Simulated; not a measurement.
## GaN (P6_3mc): the host for defect calculations

Aim: the runs on the perfect crystal GaN (P6_3mc) that a defect calculation needs first.

Calculated with an electronic-structure code; plane-wave PAW DFT, r2SCAN; relaxation of the host's cell and atoms, in the first sound run; inputs show where later runs differ.

**1. The structure**

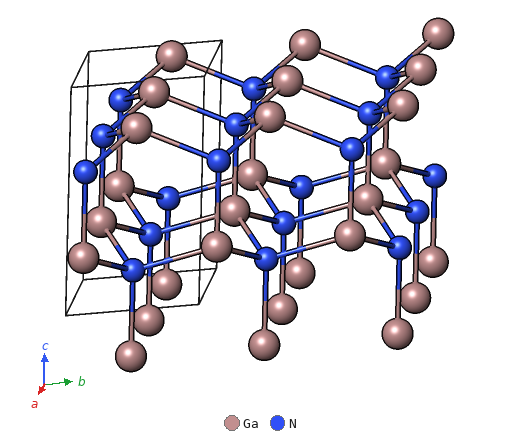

Start, viewed slightly off an axis; gallium pink, nitrogen blue. 3×3×1 cells are drawn. Some periodic images of atoms are drawn too.

**2. Host cell relaxation**

Cell and atoms are relaxed together, until forces and stress fall under their thresholds.

File cell/input.yaml:

```yaml
crystal:
  lattice:
    - [3.1889304, 0.0, 0.0]
    - [-1.5944652, 2.7616947, 0.0]
    - [0.0, 0.0, 5.1923572]
  atoms:
    - { symbol: Ga, position: [0.66666667, 0.33333333, 0.49908371] }
    - { symbol: Ga, position: [0.33333333, 0.66666667, 0.99908371] }
    - { symbol: "N", position: [0.66666667, 0.33333333, 0.87591629] }
    - { symbol: "N", position: [0.33333333, 0.66666667, 0.37591629] }
basis:
  ecutwfc: 500
  xc_grid: 2
hamiltonian:
  xc: r2scan
kpoints:
  mp_grid: { grid: [10, 10, 6] }
scf:
  occupations: { method: fixed }
  max_iter: 100
relax:
  f_tol: 0.005
  max_steps: 60
  cell: {}
output:
  forces: true
  stress: true
checkpoint:
  write: "../cell.run"
  compress: false
  write_wavefunctions: false
  write_every: 100000
```

The run is started by

```bash
$ dft run input.yaml --threads 32 --pin off --max-ram 84787MiB --backend cpu --events-out ev --progress --plain --runs-dir out
```

Numbers of over 12 decimals in the logs are rounded to 6 here.

The log of the run:

```text
[... repeated set-up lines and file paths are left out, and long positions are rounded to six places ...]
Engine: dft, aarch64-unknown-linux-gnu
Pseudopotentials: kind: paw
Pseudopotential: Ga, paw, valence charge 13, recommended cutoff 500 eV (meta_gga), Ga.paw
Pseudopotential: N, paw, valence charge 5, recommended cutoff 500 eV (meta_gga), N.paw
Functional definition: r2SCAN
  parameter k0 = 0.174
  parameter k1 = 0.065
  parameter a1 = 4.9479
  exchange = r2scan_x(k0 = k0, k1 = k1, a1 = a1)
  correlation = r2scan_c
Crystal: 4 atoms, lattice volume = 45.728 Å³
Basis set: ecut = 500 eV, 1141 PW (Γ), exchange–correlation on 48×48×80 points (8 copies of the dense FFT grid, shifted against one another)
Bands: 22, of which v1, the nominal top of the filled ones, is band 18 counted from 1 (17 counted from 0)
Symmetry: 12 space group operations
Space group: P63mc (ITA 186), of the structure as read, at distance tolerance 3.6e-5 Å
k-points: 56 of 600 (time reversal used)
Non-local potential: Ga, projectors of the file, l = 0: 2, l = 1: 2, l = 2: 3, l = 3: 1
Non-local potential: N, projectors of the file, l = 0: 2, l = 1: 2, l = 2: 1
PAW form: soft (Blöchl's): semilocal exchange-correlation on the pseudo side does not see the compensation charge
PAW frozen core: Ga, regenerated for the run's functional (the file was generated under x = pbe(κ = 0.804, μ = 0.219515), c = pbe(β = 0.066725))
PAW frozen core: N, regenerated for the run's functional (the file was generated under x = pbe(κ = 0.804, μ = 0.219515), c = pbe(β = 0.066725))
PAW one-centre angular grid: Ga, 590 points (default); XC on 160 Gauss nodes
PAW one-centre angular grid: N, 302 points (default); XC on 160 Gauss nodes
Initial density: superposition of atomic densities (neutral atoms: chi_scale 0, normalization atom), corrected by the library's trained network
Initial wavefunctions: pseudopotential atomic-orbital guess
Functional: x = r2scan, c = r2scan; τ floored in thin density (d = 2e-4 eV/Å³)
SCF iter   1: F=—  HF=-8352.712084 eV  |Δ(HF+E_count)|=         —  Δρ=1.25e-2  dr2=2.67e-2  dr2_τ=1.88e-1  Hψ=4469
preconditioner: auto → Resta (q_TF=auto, 2.622 Å⁻¹)  ε∞=4.5  [insulator: Δε(μ)=2.276 eV  Ē_g=17.609 eV  n_scr=22 (ndim 8)  ℏωp=32.9 eV  f_vac=0.008  ε∞_Penn≈4.5]
SCF iter   2: F=—  HF=-8352.774398 eV  |Δ(HF+E_count)|=   6.23e-2  Δρ=5.84e-3  dr2=9.47e-3  dr2_τ=3.16e-4  Hψ=2878
SCF iter   3: F=—  HF=-8352.773865 eV  |Δ(HF+E_count)|=   5.33e-4  Δρ=3.69e-3  dr2=2.65e-3  dr2_τ=8.80e-5  Hψ=2249
SCF iter   4: F=—  HF=-8352.773883 eV  |Δ(HF+E_count)|=   1.75e-5  Δρ=2.97e-4  dr2=2.13e-5  dr2_τ=7.99e-6  Hψ=2281
SCF iter   5: F=—  HF=-8352.773905 eV  |Δ(HF+E_count)|=   2.29e-5  Δρ=1.29e-4  dr2=3.97e-6  dr2_τ=4.27e-7  Hψ=2117
SCF iter   6: F=—  HF=-8352.773910 eV  |Δ(HF+E_count)|=   4.41e-6  Δρ=3.50e-5  dr2=5.93e-7  dr2_τ=2.74e-8  Hψ=2240
SCF iter   7: F=—  HF=-8352.773910 eV  |Δ(HF+E_count)|=   6.79e-9  Δρ=1.76e-5  dr2=1.40e-7  dr2_τ=8.77e-9  Hψ=4752
SCF iter   8: F=-8352.773910 eV  HF=-8352.773910 eV  |Δ(HF+E_count)|=   2.29e-8  Δρ=7.84e-6  dr2=2.80e-8  dr2_τ=4.71e-10  Hψ=3802
SCF 1 converged in 8 iterations: F = -8352.773910 eV  dr2 = 2.80e-8
  greatest PAW one-centre occupation: 0.995 electrons in one spin orbital (limit 2), on the Ga atom at site 0 (counted from 0), in its partial waves of l = 2
relax step   1: F+E_penalty+E_count = -8352.77390986 eV  Δ(F+E_penalty+E_count) = +0.000e0 eV  max|allowed force component| = 1.263e-3 eV/Å  Δτ_max = 0.0000 Å  P = -1.039 GPa  Ω = 45.728 Å³  (8 SCF iters, dr2 threshold 1.00e-7 eV, accepted)
[... the SCF cycles and remarks between the steps are left out from here to the last step ...]
relax step   2: F+E_penalty+E_count = -8352.77468219 eV  Δ(F+E_penalty+E_count) = -7.723e-4 eV  max|allowed force component| = 1.068e-3 eV/Å  Δτ_max = 0.0001 Å  P = -0.398 GPa  Ω = 45.577 Å³  energy of the carried Pulay correction = +9.336e-5 eV  (5 SCF iters, dr2 threshold 4.00e-7 eV, accepted)
relax step   3: F+E_penalty+E_count = -8352.77485423 eV  Δ(F+E_penalty+E_count) = -1.720e-4 eV  max|allowed force component| = 5.171e-4 eV/Å  Δτ_max = 0.0001 Å  P = +0.005 GPa  Ω = 45.484 Å³  energy of the carried Pulay correction = +1.511e-4 eV  (4 SCF iters, dr2 threshold 3.98e-7 eV, accepted)
Initial wavefunctions: pseudopotential atomic-orbital guess (no wavefunctions were taken with the density)
iter 1 solved again at ethr=2.51e-8 eV; its pass at ethr=3.10e-3 eV (dr2=9.03e-6 eV) is discarded
SCF iter   1: F=—  HF=-8352.774691 eV  |Δ(HF+E_count)|=         —  Δρ=3.29e-5  dr2=3.80e-7  dr2_τ=5.31e-8  Hψ=8152
SCF iter   2: F=—  HF=-8352.774689 eV  |Δ(HF+E_count)|=   1.60e-6  Δρ=1.63e-5  dr2=9.61e-8  dr2_τ=9.04e-9  Hψ=2118
SCF iter   3: F=—  HF=-8352.774689 eV  |Δ(HF+E_count)|=   2.45e-8  Δρ=9.69e-6  dr2=3.02e-8  dr2_τ=8.02e-10  Hψ=1905
SCF iter   4: F=—  HF=-8352.774689 eV  |Δ(HF+E_count)|=   4.87e-9  Δρ=1.44e-6  dr2=1.06e-9  dr2_τ=2.24e-10  Hψ=2249
SCF iter   5: F=—  HF=-8352.774689 eV  |Δ(HF+E_count)|=  1.56e-10  Δρ=5.51e-7  dr2=1.21e-10  dr2_τ=5.60e-12  Hψ=2139
SCF iter   6: F=-8352.774689 eV  HF=-8352.774689 eV  |Δ(HF+E_count)|=  4.00e-11  Δρ=7.54e-8  dr2=1.92e-12  dr2_τ=1.05e-13  Hψ=4471
SCF 4 converged in 6 iterations: F = -8352.774689 eV  dr2 = 1.92e-12
relax step   4: F+E_penalty+E_count = -8352.77468926 eV  Δ(F+E_penalty+E_count) = +1.650e-4 eV  max|allowed force component| = 5.442e-4 eV/Å  Δτ_max = 0.0000 Å  P = +0.004 GPa  Ω = 45.484 Å³  stress off target by 4.83e-3 GPa  SCF on the basis re-selected at this cell (its energy is not comparable with the rows above)  (6 SCF iters)
basis re-selected at this cell: Δ(F+E_penalty+E_count) = +1.650e-4 eV, ΔP = -0.001 GPa vs the last step (what re-selecting the basis moved, of the pressure what is left beyond the Pulay correction that the steps carried, after the strain that the cell walked [...]
SCF converged after 6 iterations
Free energy (F): -8352.774689 eV
Harris-Foulkes:  -8352.774689 eV  (|F-HF|=3.64e-12)
Internal energy: -8352.774689 eV  (E = F + TS)
E sigma→0 (E₀):  -8352.774689 eV
Fermi energy:    9.486724 eV
--- Per-component energies (eV) ---
  E_band       = -29.646353
  E_kinetic    = 494.368707
  E_local      = -3904.007521  (includes V_loc(G=0)·N_el)
  E_nonlocal   = 952.976004
  E_hartree    = 1801.757017
  E_xc         = -243.549400
  E_vxc        = -287.265239  (∫ρ·V_xc dr)
  E_paw        = -4274.770934  (= ΣΔE_a)
  E_vpaw       = -904.914081  (= ΣTr[D̂ρ^β])
  E_aug_tail   = -0.000045  (compensation charges beyond the density's cutoff)
  E_vtau       = 15.681843  (kinetic-family band-sum trace: ∫τ·v_τ [+ j·A + Jᵃ·Aᵃ] dr)
  E_ewald      = -3178.183248
  E_core_change = -1.365269  (= ΣΔE_core)
  E_smearing   = -0.000000  (= −TS)
  E_closure    = 0.000000  (closes the sum)
  Σ components = -8352.774689   (vs F -8352.774689, Δ=0.00e0)
--- Forces (eV/Å), atoms counted from 1 ---
  atom   1  Ga     0.00000000     0.00000000     0.00054712
  atom   2  Ga    -0.00000000    -0.00000000     0.00054712
  atom   3  N      0.00000000     0.00000000    -0.00054132
  atom   4  N     -0.00000000    -0.00000000    -0.00054132
  max |Σ_I F_I| component: 1.16e-5 eV/Å
--- Stress (GPa, compression-positive) ---
        0.004828      -0.000000       0.000000
        0.000000       0.004828       0.000000
        0.000000       0.000000       0.002663
  P = ⅓ Tr σ = 0.0041 GPa (0.041 kbar)
--- Relaxed structure (3 steps of the walk, 3 accepted, 1 SCFs on fresh bases) ---
  F+E_penalty+E_count = -8352.77468926 eV   max|allowed force component| = 5.442e-4 eV/Å   (the final SCF, on the basis selected at the relaxed cell)
  cell:  # Å, volume = 45.4839 Å³
    - [3.183086, 0, 0]
    - [-1.591543, 2.756634, -1.8002487800482376e-19]
    - [0, -3.3847096320056974e-19, 5.183581]
  atoms:
    - { symbol: Ga, position: [0.666667, 0.333333, 0.499108] }
    - { symbol: Ga, position: [0.333333, 0.666667, 0.999108] }
    - { symbol: N, position: [0.666667, 0.333333, 0.875892] }
    - { symbol: N, position: [0.333333, 0.666667, 0.375892] }
```

Elapsed: 2.5 s, on 32 threads of Arm Neoverse V2, shared host; peak memory 0.3 GiB.

The steps of the relaxation:

| step | energy less that of the first step (eV) | largest force component (eV/Å) | pressure (GPa) | volume (Å³) |
| --- | --- | --- | --- | --- |
| 1 | 0.0000 | 0.0013 | -1.04 | 45.73 |
| 2 | -0.0008 | 0.0011 | -0.40 | 45.58 |
| 3 | -0.0009 | 0.0005 | 0.00 | 45.48 |
| 4* | -0.0008 | 0.0005 | 0.00 | 45.48 |

Relaxation steps marked * repeat the geometry before them on a plane-wave basis chosen anew for their cell, so energy and pressure can jump there.

Forces are held to the 12 operations that the run works with; a distortion that breaks them can't arise in this run.

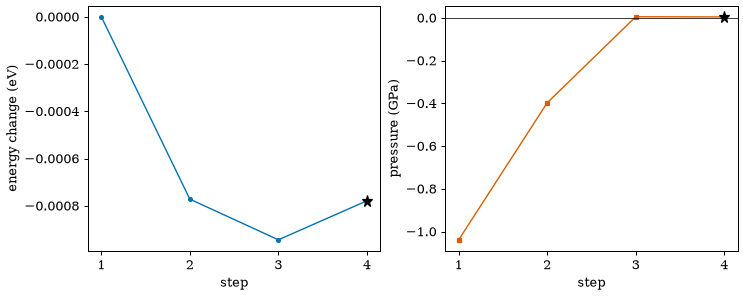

Energy and pressure along the relaxation. Stars mark steps on a basis chosen anew.

```
conventional cell, symmetrised  before  after  change
                         a (Å)   3.189  3.183  -0.2 %
                         b (Å)   3.189  3.183  -0.2 %
                         c (Å)   5.192  5.184  -0.2 %
              volume (Å³/atom)   11.43  11.37  -0.5 %
```

The relaxed structure:

```xyz
4
Lattice="3.1831 0.0000 0.0000 -1.5915 2.7566 0.0000 0.0000 0.0000 5.1836" Properties=species:S:1:pos:R:3 pbc="T T T"
Ga    1.5916    0.9189    2.5872
Ga    0.0000    1.8378    5.1790
N     1.5916    0.9189    4.5402
N     0.0000    1.8378    1.9485
```

Numbers from this step:

| Item | Value |
| --- | --- |
| pressure | 0.004106 GPa |

**3. Dielectric tensors of the host**

The response to a uniform electric field gives the electronic dielectric tensor.

This step: plane-wave PAW DFPT, PBEsol; dielectric tensors, Born charges and zone-centre modes of the host.

File eps/input.yaml:

```yaml
crystal:
  lattice:
    - [3.1830864089, 0.0, 0.0]
    - [-1.5915432044, 2.7566336925, 0.0]
    - [0.0, 0.0, 5.1835805568]
  atoms:
    - { symbol: Ga, position: [0.6666666667, 0.3333333333, 0.4991084241] }
    - { symbol: Ga, position: [0.3333333333, 0.6666666667, 0.9991084241] }
    - { symbol: "N", position: [0.6666666667, 0.3333333333, 0.8758915759] }
    - { symbol: "N", position: [0.3333333333, 0.6666666667, 0.3758915759] }
basis:
  ecutwfc: 420
hamiltonian:
  xc: pbesol
kpoints:
  mp_grid: { grid: [9, 9, 5] }
scf:
  occupations: { method: fixed }
  max_iter: 100
phonons:
  method: dfpt
  dielectric: true
  rigid_motions: translations
```

The log of the run:

```text
[...]
Crystal: 4 atoms, lattice volume = 45.484 Å³
Basis set: ecut = 420 eV, 893 PW (Γ), exchange–correlation on 48×48×72 points (8 copies of the dense FFT grid, shifted against one another)
Bands: 22, of which v1, the nominal top of the filled ones, is band 18 counted from 1 (17 counted from 0)
Symmetry: 12 space group operations
k-points: 115 of 405 (irreducible under 2 space group operations, time reversal used)
[...]
SCF iter   1: F=—  HF=-8245.714083 eV  |Δ(HF+E_count)|=         —  Δρ=1.27e-2  dr2=7.10e-2  Hψ=8951
[...]
SCF iter   9: F=-8245.693902 eV  HF=-8245.693902 eV  |Δ(HF+E_count)|=  1.07e-10  Δρ=8.37e-8  dr2=2.69e-12  Hψ=13503
SCF 1 converged in 9 iterations: F = -8245.693902 eV  dr2 = 2.69e-12
[...]
NSCF: frozen V_eff on 6 k-points
DFPT response loops at Γ: preconditioner auto → Resta (q_TF=auto, 2.624 Å⁻¹)  ε∞=5.7 (no band partly filled); β = 1.00, the filter's whole step (`scf.mixing.beta` (0.50) is not read by the response loops at its default; [...]
── the response to a field inside a basis, on 12×12×8 k-points: an SCF that follows is theirs, and a resumed run solves both again ──
Bands: 19, of which v1, the nominal top of the filled ones, is band 18 counted from 1 (17 counted from 0)
k-points: 168 of 1152 (irreducible under 4 space group operations, time reversal used)
[...]
Eigensolver: Dense (168 Hₖ)
SCF iter   1: F=—  HF=-8245.692347 eV  |Δ(HF+E_count)|=         —  Δρ=4.93e-4  dr2=2.53e-5
[...]
SCF iter   4: F=-8245.692356 eV  HF=-8245.692356 eV  |Δ(HF+E_count)|=   1.90e-6  Δρ=1.16e-5  dr2=3.52e-8
SCF 1 converged in 4 iterations: F = -8245.692356 eV  dr2 = 3.52e-8
[...]
WARN: field response: ε∞ stands inside a basis, on 12×12×8 points; [...]
SCF converged after 9 iterations
Free energy (F): -8245.693902 eV
[...]
Internal energy: -8245.693902 eV  (E = F + TS)
E sigma→0 (E₀):  -8245.693902 eV
Fermi energy:    9.622835 eV
[...]
--- Band table (eV; the first three rows and the last of 115) ---
[...]
--- Phonons (Γ-DFPT): 4 representative perturbations + reference, on 115 of 405 k-points (Σ response iterations 14) ---
  k mesh reduced under 2 symmetry operations, with k and −k counted as one. Each operation leaves every solved perturbation unchanged. A smaller set is not considered because the run solves the response to a homogeneous field
  ASR residual: 2.731e-5 → 0.000e0 eV/Å²; symmetrization residual: 7.853e-6 eV/Å²
  ASR residual per site (eV/Å²): 2.73e-5 2.73e-5 8.92e-6 8.92e-6
  Γ frequencies (cm⁻¹): 0.00 0.00 0.00 136.50 136.50 327.02 521.60 544.91 544.91 553.54 553.54 677.63
  ε∞ (high-frequency dielectric tensor):
        5.839390     0.000000    -0.000000
        0.000000     5.839390     0.000000
       -0.000000     0.000000     6.022209
  ε⁰ (static dielectric tensor: ions relaxed, cell fixed):
       10.096372    -0.000000    -0.000000
        0.000000    10.096372     0.000000
       -0.000000     0.000000    11.184354
  ε⁰ − ε∞ (ionic part):
        4.256981    -0.000000     0.000000
       -0.000000     4.256981     0.000000
        0.000000     0.000000     5.162145
  softest optical mode at Γ: 136.50 cm⁻¹; the repairs (sum rule, projections) moved no ω² at Γ by more than (1.42 cm⁻¹)²
  Born effective charges Z* (e; rows j = field, columns β = displacement):
    site 0:
         2.61036    0.00000   -0.00000
         0.00000    2.61036    0.00000
        -0.00000    0.00000    2.75153
    site 1:
         2.61036    0.00000   -0.00000
         0.00000    2.61036    0.00000
        -0.00000    0.00000    2.75153
    site 2:
        -2.61036   -0.00000    0.00000
        -0.00000   -2.61036   -0.00000
         0.00000   -0.00000   -2.75153
    site 3:
        -2.61036   -0.00000    0.00000
        -0.00000   -2.61036   -0.00000
         0.00000   -0.00000   -2.75153
  Z* charge neutrality: 3.117e-3 e pre-enforcement
  solved inside a basis spanned on kpoints, on 12×12×8 k-points, its susceptibility summed on 18×18×10: ε∞ is read to err by 1.8e-2, Z* by 1.5e-2 e (field_mesh: kpoints solves on kpoints); Z* is corrected for what the basis lacks
  optical modes at Γ without the LO–TO term, one row a degenerate level:
      ω (cm⁻¹)  modes    IR ((D/Å)²/amu)
        136.50      2             0.0000
        327.02      1             0.0000
        521.60      1            29.9503
        544.91      2            53.9118
        553.54      2             0.0000
        677.63      1             0.0000
  optical modes at Γ + LO–TO along q̂ = [1.0000, 0.0000, 0.0000]:
      ω (cm⁻¹)  modes    IR ((D/Å)²/amu)
        136.50      2             0.0000
        327.02      1             0.0000
        521.60      1            29.9503
        544.91      1            26.9559
        553.54      2             0.0000
        677.63      1             0.0000
        716.52      1            26.9559
  optical modes at Γ + LO–TO along q̂ = [0.0000, 1.0000, 0.0000]:
      ω (cm⁻¹)  modes    IR ((D/Å)²/amu)
        136.50      2             0.0000
        327.02      1             0.0000
        521.60      1            29.9503
        544.91      1            26.9559
        553.54      2             0.0000
        677.63      1             0.0000
        716.52      1            26.9559
  optical modes at Γ + LO–TO along q̂ = [0.0000, 0.0000, 1.0000]:
      ω (cm⁻¹)  modes    IR ((D/Å)²/amu)
        136.50      2             0.0000
        327.02      1             0.0000
        544.91      2            53.9118
        553.54      2             0.0000
        677.63      1             0.0000
        710.83      1            29.9503
```

Elapsed: 11 s, on 32 threads; peak memory 1.1 GiB.

The column dr2 measures how far the density is from self-consistency, as an energy; F and HF (Harris–Foulkes) agree once it is small.

Electronic dielectric tensor:

```
5.84 0.00 0.00
0.00 5.84 0.00
0.00 0.00 6.02
```

Static dielectric tensor:

```
10.10  0.00  0.00
 0.00 10.10  0.00
 0.00  0.00 11.18
```

The principal values of the electronic dielectric tensor are 5.84, 5.84 and 6.02. The principal values of the static dielectric tensor are 10.10, 10.10 and 11.18.

[end of part 1 of 3]

[Logs are printed without paths, hosts, clocks, repeated set-up lines and the standing remarks that a program may print on its own settings, such as how far it seeks lower states.]

[Hosts, paths, dates, database ids (printed as entryN), source tags and the programs' standing remarks are cut or masked in the printed files.]

[Runs of the host that timed out are not shown.]

[For some hosts the program warned that the k-mesh of the response run may be too coarse for force constants and the static dielectric constant; such warnings are not always shown.]
